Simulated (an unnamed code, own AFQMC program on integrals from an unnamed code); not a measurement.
# CH₂Ge (singlet): AFQMC on the coupled-cluster ladder at distance Ge1–C2 = 5.894 Å, cc-pVDZ

How near does AFQMC come to the top of the ladder for CH₂Ge (singlet)?

The runs use the unnamed code, Gaussian basis, and an in-house AFQMC program on its integrals; all values are calculated; cc-pVDZ, frozen cores.

To be run: PBE (unrestricted); r2SCAN (unrestricted); PBE0 (unrestricted); B3LYP (unrestricted); wB97M-V (unrestricted); B2PLYP (unrestricted); CCSD(T) on RHF; CCSDT(Q) on RHF; Phaseless AFQMC, CISD trial on RHF; UHF; CCSD(T) on UHF; CCSDT(Q) on UHF; Phaseless AFQMC, CISD trial on UHF; Phaseless AFQMC, single-determinant trial on UHF.

7 further runs of the same task are left out: 7 that didn't finish.

**1. What is computed**

The geometry derives from a PBE0/def2-TZVP stationary point (not a proven minimum). One bond is set to the value named and the two fragments are kept rigid. No spin-orbit coupling is included. The filled d shell of Ge may be among the frozen orbitals whatever the setting's name suggests; the logs give the count.

4 atoms, charge 0, spin multiplicity 1.

Atoms are counted from 1 here; the program's logs count them from 0.

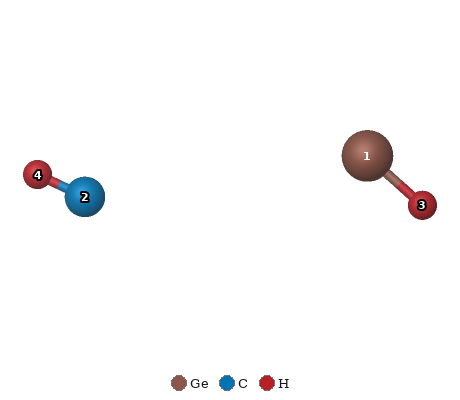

The geometry (germanium brown, carbon blue, hydrogen red); atoms are numbered from 1 in the order of the file.

**2. PBE (unrestricted)**

The input, in.yaml:

```yaml
crystal:
  periodic: [false, false, false]
  atoms:
    - {symbol: Ge, position_ang: [0.000000, -0.553965, 2.879449]}
    - {symbol: C, position_ang: [0.000000, 0.273947, -2.956115]}
    - {symbol: H, position_ang: [0.000000, 0.472714, 4.007808]}
    - {symbol: H, position_ang: [0.000000, -0.192696, -3.931142]}
basis:
  gaussian: {orbitals: cc-pVDZ}
magnetization: {spin_polarized: true, initial_magnetization: 0}
hamiltonian: {xc: {name: PBE}}
output: {orbitals: {seedname: orbitals}}
```

Launch:

```
$ dft run in.yaml --threads 1 --pin off --events-out ev --progress --plain --max-ram 1382MiB
```

The log of the run, shortened:

```text
Functional definition: PBE
  name "PBE"
  cite "Perdew, Burke & Ernzerhof, Phys. Rev. Lett. 77, 3865 (1996) doi:10.1103/PhysRevLett.77.3865"
  parent pbe
[...]
548 factors; integrals over basis functions are off by at most 1.2e-3 eV
[...]
mean field -57568.17094319 eV, -2115.5912610545 hartree, gradient 9.9e-7 eV, S^2 1.104622; 26 other end points of the search recorded, 0 dependent functions left out
reference -57568.17097990 eV, -2115.5912624034 hartree; 20, 20 occupied and 31, 31 virtual orbitals, 548 factors
Total energy: -57568.17097990 eV, -2115.5912624034 hartree
```

Wall time 36 s (1 thread of Arm Neoverse V2, shared host).

From the report: ⟨S²⟩ of the determinant 1.105 (pure singlet: 0.00). The determinant is far from a pure spin state, so its energy mixes those of several spin states (harmless only where they are near-degenerate, as at dissociation).

**3. r2SCAN (unrestricted)**

Changes to in.yaml since step 2:

```diff
@@ -10,3 +10,2 @@
 magnetization: {spin_polarized: true, initial_magnetization: 0}
-hamiltonian: {xc: {name: PBE}}
-output: {orbitals: {seedname: orbitals}}
+hamiltonian: {xc: {name: r2SCAN}}
```

Same command.

The log of the run, shortened:

```text
Functional definition: r2SCAN
  name "r2SCAN"
  cite "Furness, Kaplan, Ning, Perdew & Sun, J. Phys. Chem. Lett. 11, 8208 (2020) doi:10.1021/acs.jpclett.0c02405"
  cite "Furness, Kaplan, Ning, Perdew & Sun, J. Phys. Chem. Lett. 11, 9248 (2020) doi:10.1021/acs.jpclett.0c03077"
  parent r2scan
[...]
548 factors; integrals over basis functions are off by at most 1.2e-3 eV
[...]
mean field -57577.39406466 eV, -2115.9302045169 hartree, gradient 2.0e-6 eV, S^2 1.335354; 21 other end points of the search recorded, 0 dependent functions left out
reference -57577.39407667 eV, -2115.9302049583 hartree; 20, 20 occupied and 31, 31 virtual orbitals, 548 factors
Total energy: -57577.39407667 eV, -2115.9302049583 hartree
```

Wall time 2.1 min (1 thread of Arm Neoverse V2, shared host).

From the report: ⟨S²⟩ of the determinant 1.335 (pure singlet: 0.00). The determinant is far from a pure spin state, so its energy mixes those of several spin states (harmless only where they are near-degenerate, as at dissociation).

**4. PBE0 (unrestricted)**

Changes to in.yaml since step 3:

```diff
@@ -10,2 +10,3 @@
 magnetization: {spin_polarized: true, initial_magnetization: 0}
-hamiltonian: {xc: {name: r2SCAN}}
+hamiltonian: {xc: {name: PBE0}}
+output: {orbitals: {seedname: orbitals}}
```

The command is unchanged.

The log of the run, shortened:

```text
Functional definition: PBE0
  name "PBE0"
  cite "Adamo & Barone, J. Chem. Phys. 110, 6158 (1999) doi:10.1063/1.478522"
  cite "Perdew, Burke & Ernzerhof, Phys. Rev. Lett. 77, 3865 (1996) doi:10.1103/PhysRevLett.77.3865"
  parent pbe
[...]
548 factors; integrals over basis functions are off by at most 1.2e-3 eV
[...]
mean field -57569.95364980 eV, -2115.6567743141 hartree, gradient 5.5e-6 eV, S^2 1.168985; 13 other end points of the search recorded, 0 dependent functions left out
reference -57569.95367751 eV, -2115.6567753324 hartree; 20, 20 occupied and 31, 31 virtual orbitals, 548 factors
Total energy: -57569.95367751 eV, -2115.6567753324 hartree
```

It took 29 s on 1 thread of Arm Neoverse V2, shared host.

From the report: ⟨S²⟩ of the determinant 1.169 (pure singlet: 0.00). The determinant is far from a pure spin state, so its energy mixes those of several spin states (harmless only where they are near-degenerate, as at dissociation).

**5. B3LYP (unrestricted)**

Changes to in.yaml since step 4:

```diff
@@ -10,3 +10,2 @@
 magnetization: {spin_polarized: true, initial_magnetization: 0}
-hamiltonian: {xc: {name: PBE0}}
-output: {orbitals: {seedname: orbitals}}
+hamiltonian: {xc: {name: B3LYP}}
```

Launched as before.

The log of the run, shortened:

```text
Functional definition: B3LYP
  name "B3LYP"
  cite "Stephens, Devlin, Chabalowski & Frisch, J. Phys. Chem. 98, 11623 (1994) doi:10.1021/j100096a001"
  cite "Becke, Phys. Rev. A 38, 3098 (1988) doi:10.1103/PhysRevA.38.3098"
  cite "Lee, Yang & Parr, Phys. Rev. B 37, 785 (1988) doi:10.1103/PhysRevB.37.785"
  cite "Vosko, Wilk & Nusair, Can. J. Phys. 58, 1200 (1980) doi:10.1139/p80-159"
[...]
548 factors; integrals over basis functions are off by at most 1.2e-3 eV
[...]
mean field -57580.06233925 eV, -2116.0282617994 hartree, gradient 3.0e-6 eV, S^2 1.010300; 13 other end points of the search recorded, 0 dependent functions left out
reference -57580.06258713 eV, -2116.0282709088 hartree; 20, 20 occupied and 31, 31 virtual orbitals, 548 factors
Total energy: -57580.06258713 eV, -2116.0282709088 hartree
```

It took 28 s on 1 thread of Arm Neoverse V2, shared host.

From the report: ⟨S²⟩ of the determinant 1.010 (pure singlet: 0.00). The determinant is far from a pure spin state, so its energy mixes those of several spin states (harmless only where they are near-degenerate, as at dissociation).

**6. wB97M-V (unrestricted)**

Changes to in.yaml since step 5:

```diff
@@ -10,2 +10,3 @@
 magnetization: {spin_polarized: true, initial_magnetization: 0}
-hamiltonian: {xc: {name: B3LYP}}
+hamiltonian: {xc: {name: wB97M-V}}
+output: {orbitals: {seedname: orbitals}}
```

Launched as before.

The log of the run, shortened:

```text
Functional definition: wB97M-V
  name "wB97M-V"
  cite "Mardirossian & Head-Gordon, J. Chem. Phys. 144, 214110 (2016) doi:10.1063/1.4952647"
  cite "Becke, J. Chem. Phys. 107, 8554 (1997) doi:10.1063/1.475007"
  cite "Vydrov & Van Voorhis, J. Chem. Phys. 133, 244103 (2010) doi:10.1063/1.3521275"
  # Of w^i u^j: cxij and so on, Table III.
[...]
  gx(w, u) = 1 - cx + cx01*u + cx10*w
  gss(w, u) = css00 + css04*u^4 + css10*w + css20*w^2 + css43*w^4*u^3
  gos(w, u) = cos00 + cos10*w + (cos20 + cos21*u)*w^2 + (cos60 + cos61*u)*w^6
[...]
      + integral(e_c_pw_mod_opposite_spin*gos(b97_w_opposite, b97_u_opposite)) + vv10(b, c)
548 factors; integrals over basis functions are off by at most 1.2e-3 eV
161 factors; integrals over basis functions are off by at most 3.3e-5 eV
[...]
mean field -57574.89194709 eV, -2115.8382533921 hartree, gradient 9.0e-6 eV, S^2 1.003893; 10 other end points of the search recorded, 0 dependent functions left out
reference -57574.89198689 eV, -2115.8382548548 hartree; 20, 20 occupied and 31, 31 virtual orbitals, 548 factors
Total energy: -57574.89198689 eV, -2115.8382548548 hartree
```

Wall time 2 min (1 thread of Arm Neoverse V2, shared host).

From the report: ⟨S²⟩ of the determinant 1.004 (pure singlet: 0.00). The determinant is far from a pure spin state, so its energy mixes those of several spin states (harmless only where they are near-degenerate, as at dissociation).

**7. B2PLYP (unrestricted)**

Changes to in.yaml since step 6:

```diff
@@ -10,3 +10,3 @@
 magnetization: {spin_polarized: true, initial_magnetization: 0}
-hamiltonian: {xc: {name: wB97M-V}}
-output: {orbitals: {seedname: orbitals}}
+hamiltonian: {xc: {name: B2PLYP}}
+correlation: {electrons: outside_noble_gas}
```

The command is unchanged.

The log of the run, shortened:

```text
Functional definition: B2PLYP
  name "B2PLYP"
  cite "Grimme, J. Chem. Phys. 124, 034108 (2006) doi:10.1063/1.2148954"
  cite "Becke, Phys. Rev. A 38, 3098 (1988) doi:10.1103/PhysRevA.38.3098"
  cite "Lee, Yang & Parr, Phys. Rev. B 37, 785 (1988) doi:10.1103/PhysRevB.37.785"
[...]
548 factors; integrals over basis functions are off by at most 1.2e-3 eV
[...]
mean field -57564.84867743 eV, -2115.4691700397 hartree, gradient 9.3e-11 eV, S^2 1.147710; 12 other end points of the search recorded, 0 dependent functions left out
15 core orbitals not correlated: weight in the atoms' cores, before any rotation towards them, 0.999 or more for the frozen orbitals, at most 0.000 for the correlated occupied ones
reference -57564.84883606 eV, -2115.4691758691 hartree; 5, 5 occupied and 31, 31 virtual orbitals, 548 factors
second order -4.65252085 eV of doubles, -0.00000000 eV of singles
Total energy: -57566.10501669 eV, -2115.5153396558 hartree
```

Run time: 31 s. Hardware: 1 thread of Arm Neoverse V2, shared host.

From the report: ⟨S²⟩ of the determinant 1.148 (pure singlet: 0.00). The determinant is far from a pure spin state, so its energy mixes those of several spin states (harmless only where they are near-degenerate, as at dissociation).

**8. CCSD(T) on RHF**

Changes to in.yaml since step 7:

```diff
@@ -9,4 +9,3 @@
   gaussian: {orbitals: cc-pVDZ}
-magnetization: {spin_polarized: true, initial_magnetization: 0}
-hamiltonian: {xc: {name: B2PLYP}}
-correlation: {electrons: outside_noble_gas}
+magnetization: {spin_polarized: false}
+correlation: {method: ccsd_t, electrons: outside_noble_gas, hamiltonian_folder: ham}
```

The command is unchanged.

The log of the run, shortened:

```text
Functional definition: HF
  name "HF"
  cite "Fock, Z. Phys. 61, 126 (1930) doi:10.1007/BF01340294"
  parent pbe
[...]
548 factors; integrals over basis functions are off by at most 1.2e-3 eV
[...]
mean field -57523.70366516 eV, -2113.9571187278 hartree, gradient 1.7e-6 eV, S^2 0.000000; 15 other end points of the search recorded, 0 dependent functions left out; unrestricted orbitals would lower it
[...]
determinant -57523.70366516 eV, -2113.9571187278 hartree, with singles and doubles -57531.98220057 eV, -2114.2613492929 hartree
determinant -57523.64374079 eV, -2113.9549165480 hartree, with singles and doubles -57531.96856475 eV, -2114.2608481856 hartree
determinant -57523.61847486 eV, -2113.9539880421 hartree, with singles and doubles -57531.95687589 eV, -2114.2604186281 hartree
determinant -57523.60468184 eV, -2113.9534811578 hartree, with singles and doubles -57531.93776058 eV, -2114.2597161533 hartree
[...]
determinant -57523.61847486 eV, -2113.9539880421 hartree, with singles and doubles -57532.87831806 eV, -2114.2942810030 hartree
determinant -57523.60468184 eV, -2113.9534811578 hartree, with singles and doubles -57532.86119491 eV, -2114.2936517389 hartree
unrestricted determinant -57528.59475472 eV, -2114.1368629537 hartree, S^2 1.3581
15 core orbitals not correlated: weight in the atoms' cores, before any rotation towards them, 1.000 or more for the frozen orbitals, at most 0.000 for the correlated occupied ones
reference -57523.70366516 eV, -2113.9571187278 hartree; 5, 5 occupied and 31, 31 virtual orbitals, 548 factors
second order -8.68039048 eV of doubles, -0.00000000 eV of singles
cycle   1  -6.07789457 eV  change    -1.8e0 eV  update   1.6e-1
[...]
cycle  24  -9.16622119 eV  change   -8.1e-7 eV  update   8.5e-7
perturbative correction -1.17641665 eV, -0.0432325146 hartree
WARN: these amplitudes may be one of several solutions (largest doubles amplitude 0.86, level shift 10.55 eV)
Total energy: -57534.04630300 eV, -2114.3372036580 hartree
```

It took 13 s on 1 thread of Arm Neoverse V2, shared host.

From the report: correlation -10.3426 eV; T1 0.046; largest double amplitude 0.86. The report flags that the cluster equations may have other roots.

This run also writes the integrals to the folder ham.

**9. CCSDT(Q) on RHF**

Changes to in.yaml since step 8:

```diff
@@ -10,2 +10,2 @@
 magnetization: {spin_polarized: false}
-correlation: {method: ccsd_t, electrons: outside_noble_gas, hamiltonian_folder: ham}
+correlation: {method: ccsdt_q, electrons: outside_noble_gas}
```

Launched as before.

The log of the run, shortened:

```text
Functional definition: HF
  name "HF"
  cite "Fock, Z. Phys. 61, 126 (1930) doi:10.1007/BF01340294"
  parent pbe
[...]
914 factors; integrals over basis functions are off by at most 2.1e-7 eV
[...]
mean field -57523.70370389 eV, -2113.9571201513 hartree, gradient 2.0e-6 eV, S^2 0.000000; 15 other end points of the search recorded, 0 dependent functions left out; unrestricted orbitals would lower it
[...]
determinant -57523.70370389 eV, -2113.9571201513 hartree, with singles and doubles -57531.98225516 eV, -2114.2613512989 hartree
determinant -57523.64377833 eV, -2113.9549179274 hartree, with singles and doubles -57531.96862123 eV, -2114.2608502613 hartree
determinant -57523.61851150 eV, -2113.9539893885 hartree, with singles and doubles -57531.95693173 eV, -2114.2604206800 hartree
determinant -57523.60471774 eV, -2113.9534824772 hartree, with singles and doubles -57531.93781774 eV, -2114.2597182537 hartree
[...]
determinant -57523.61851150 eV, -2113.9539893885 hartree, with singles and doubles -57532.87838106 eV, -2114.2942833184 hartree
determinant -57523.60471774 eV, -2113.9534824772 hartree, with singles and doubles -57532.86125842 eV, -2114.2936540730 hartree
unrestricted determinant -57528.59479523 eV, -2114.1368644426 hartree, S^2 1.3580
15 core orbitals not correlated: weight in the atoms' cores, before any rotation towards them, 1.000 or more for the frozen orbitals, at most 0.000 for the correlated occupied ones
reference -57523.70370389 eV, -2113.9571201513 hartree; 5, 5 occupied and 31, 31 virtual orbitals, 914 factors
second order -8.68044470 eV of doubles, -0.00000000 eV of singles
cycle   1  -6.07791918 eV  change    -1.8e0 eV  update   1.7e-1
[...]
cycle  36  -9.94155158 eV  change    2.5e-7 eV  update   2.7e-7
perturbative correction -0.03322494 eV, -0.0012209942 hartree
WARN: these amplitudes may be one of several solutions (largest doubles amplitude 1.00, level shift 10.55 eV)
Total energy: -57533.67848042 eV, -2114.3236864276 hartree
```

Wall time 27 s (1 thread of Arm Neoverse V2, shared host).

From the report: correlation -9.9748 eV; T1 0.051; largest double amplitude 1.00. The report flags that the cluster equations may have other roots.

**10. Phaseless AFQMC, CISD trial on RHF**

It reads the integrals that the CCSD(T) run on this determinant wrote.

Launch:

```
$ afqmc ham --method phaseless --trial cisd --walkers 60 --populations 1 --least-time 40 --time-step 0.005 --steps-per-block 50 --equilibration-blocks 40 --max-blocks 300 --target-error 0.00076 --factor-cut 1e-05 --seed 963 --release-times 0.24,0.51,0.99,1.62,2.4 --release-step 0.03 --release-every 4 --taylor-order 6
```

The log of the run:

```text
orbitals 36  electrons 5 5  factors 242 of 548
reference energy -2113.95711873 Eh
CCSD correlation -0.33685164 Eh in 17 cycles, weight of the determinant in the CISD state 0.5191
energy of the start -2114.293970 Eh
 block  time / (1/Eh)  mean weight  energy / Eh
     1     0.250  1.0001  -2114.285811
     2     0.500  0.9997  -2114.284526
     3     0.750  0.9992  -2114.289215
     4     1.000  0.9987  -2114.291002
     5     1.250  1.0002  -2114.306946
     6     1.500  1.0003  -2114.327762
     7     1.750  0.9991  -2114.309178
     8     2.000  0.9984  -2114.307996
     9     2.250  0.9995  -2114.303233
    10     2.500  1.0014  -2114.300969
    17     4.250  0.9998  -2114.309841
    25     6.250  0.9984  -2114.323410
    33     8.250  0.9995  -2114.310246
    41    10.250  0.9998  -2114.347673
    49    12.250  0.9994  -2114.327237
    57    14.250  1.0005  -2114.308368
    65    16.250  0.9999  -2114.315066
    73    18.250  1.0010  -2114.302155
    81    20.250  0.9992  -2114.318840
    89    22.250  0.9994  -2114.361048
    97    24.250  0.9987  -2114.318526
   105    26.250  1.0020  -2114.298855
   113    28.250  1.0004  -2114.298127
   121    30.250  0.9970  -2114.269870
   129    32.250  1.0014  -2114.311127
   137    34.250  1.0006  -2114.327828
   145    36.250  1.0020  -2114.291229
   153    38.250  1.0000  -2114.296460
   161    40.250  1.0000  -2114.316913
   169    42.250  0.9996  -2114.297848
   177    44.250  1.0008  -2114.310266
   185    46.250  1.0030  -2114.305891
   193    48.250  1.0040  -2114.307503
   201    50.250  0.9995  -2114.303603
   209    52.250  1.0003  -2114.306682
   217    54.250  1.0010  -2114.285540
   225    56.250  0.9997  -2114.336316
   233    58.250  1.0000  -2114.318516
   241    60.250  1.0013  -2114.306055
   249    62.250  1.0010  -2114.280229
   257    64.250  0.9989  -2114.296371
   265    66.250  1.0002  -2114.317418
   273    68.250  1.0012  -2114.290616
   281    70.250  0.9994  -2114.292344
   289    72.250  1.0019  -2114.326659
   297    74.250  0.9986  -2114.303427
   305    76.250  0.9989  -2114.282472
   313    78.250  1.0010  -2114.297575
   321    80.250  1.0030  -2114.298947
   329    82.250  1.0001  -2114.318996
   337    84.250  1.0000  -2114.306671
blocks merged  error / Eh  count
     1  0.001046  300
     2  0.001274  150
     4  0.001456  75
     8  0.001600  37
    16  0.001817  18
    32  0.001961  9
released: time / (1/Eh)  energy / Eh  error  mean overlap
  0.24  -2114.308006  0.002376  0.9917
  0.51  -2114.307180  0.002370  0.9978
  0.99  -2114.311502  0.002788  1.0179
  1.62  -2114.316378  0.004291  1.0257
  2.40  -2114.314606  0.004078  1.0415
energy -2114.307252 +/- 0.001817 Eh
```

Energy -57533.2313 ± 0.0494 eV. Caveats: constraint bias not in the error; error above the target; other roots.

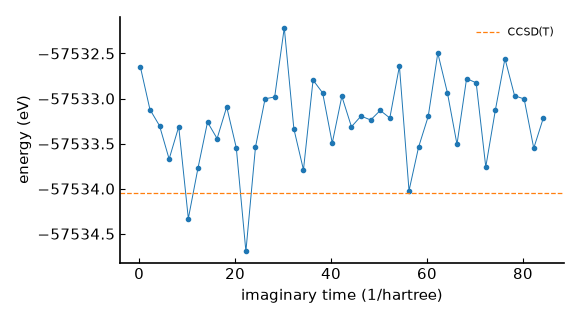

Block energies along the walk.

**11. UHF**

Changes to in.yaml since step 9:

```diff
@@ -9,3 +9,4 @@
   gaussian: {orbitals: cc-pVDZ}
-magnetization: {spin_polarized: false}
-correlation: {method: ccsdt_q, electrons: outside_noble_gas}
+magnetization: {spin_polarized: true, initial_magnetization: 0}
+hamiltonian: {xc: hf}
+output: {orbitals: {seedname: orbitals}}
```

Launch:

```
$ dft run in.yaml --threads 1 --pin off --events-out ev --progress --plain --max-ram 1382MiB
```

The log of the run, shortened:

```text
Functional definition: HF
  name "HF"
  cite "Fock, Z. Phys. 61, 126 (1930) doi:10.1007/BF01340294"
  parent pbe
[...]
548 factors; integrals over basis functions are off by at most 1.2e-3 eV
[...]
mean field -57528.59475562 eV, -2114.1368629869 hartree, gradient 2.4e-6 eV, S^2 1.358102; 6 other end points of the search recorded, 0 dependent functions left out
reference -57528.59475562 eV, -2114.1368629869 hartree; 20, 20 occupied and 31, 31 virtual orbitals, 548 factors
Total energy: -57528.59475562 eV, -2114.1368629869 hartree
```

It took 4.7 s on 1 thread of Arm Neoverse V2, shared host.

From the report: ⟨S²⟩ of the determinant 1.358 (pure singlet: 0.00). The determinant is far from a pure spin state, so its energy mixes those of several spin states (harmless only where they are near-degenerate, as at dissociation).

**12. CCSD(T) on UHF**

Changes to in.yaml since step 11:

```diff
@@ -10,3 +10,2 @@
 magnetization: {spin_polarized: true, initial_magnetization: 0}
-hamiltonian: {xc: hf}
-output: {orbitals: {seedname: orbitals}}
+correlation: {method: ccsd_t, electrons: outside_noble_gas, hamiltonian_folder: ham}
```

Same command.

The log of the run, shortened:

```text
Functional definition: HF
  name "HF"
  cite "Fock, Z. Phys. 61, 126 (1930) doi:10.1007/BF01340294"
  parent pbe
[...]
548 factors; integrals over basis functions are off by at most 1.2e-3 eV
[...]
mean field -57528.59475562 eV, -2114.1368629869 hartree, gradient 6.1e-11 eV, S^2 1.358103; 48 other end points of the search recorded, 0 dependent functions left out
determinant -57528.59475562 eV, -2114.1368629869 hartree, with singles and doubles -57533.50558544 eV, -2114.3173326542 hartree
determinant -57528.59473736 eV, -2114.1368623158 hartree, with singles and doubles -57533.50557482 eV, -2114.3173322638 hartree
determinant -57528.59471359 eV, -2114.1368614426 hartree, with singles and doubles -57533.50556173 eV, -2114.3173317829 hartree
determinant -57528.59415771 eV, -2114.1368410142 hartree, with singles and doubles -57533.50565493 eV, -2114.3173352081 hartree
[...]
determinant -57528.58044008 eV, -2114.1363369007 hartree, with singles and doubles -57533.54372680 eV, -2114.3187343233 hartree
determinant -57528.49982916 eV, -2114.1333745040 hartree, with singles and doubles -57533.56749099 eV, -2114.3196076410 hartree
determinant -57528.48639553 eV, -2114.1328808272 hartree, with singles and doubles -57533.55647009 eV, -2114.3192026306 hartree
determinant -57528.48369691 eV, -2114.1327816545 hartree, with singles and doubles -57533.55438613 eV, -2114.3191260464 hartree
15 core orbitals not correlated: weight in the atoms' cores, before any rotation towards them, 1.000 or more for the frozen orbitals, at most 0.000 for the correlated occupied ones
reference -57528.49982916 eV, -2114.1333745040 hartree; 5, 5 occupied and 31, 31 virtual orbitals, 548 factors
second order -3.79054207 eV of doubles, -0.00000000 eV of singles
cycle   1  -5.06765868 eV  change    3.1e-6 eV  update   1.3e-6
perturbative correction -0.08495963 eV, -0.0031222089 hartree
Total energy: -57533.65244748 eV, -2114.3227297345 hartree
```

It took 50 s on 1 thread of Arm Neoverse V2, shared host.

From the report: ⟨S²⟩ of the determinant 1.018 (pure singlet: 0.00); correlation -5.1526 eV; T1 0.012; largest double amplitude 0.10. The determinant is far from a pure spin state, so its energy mixes those of several spin states (harmless only where they are near-degenerate, as at dissociation).

This run also writes the integrals to the folder ham.

(Part 1 of 2 ends here.)
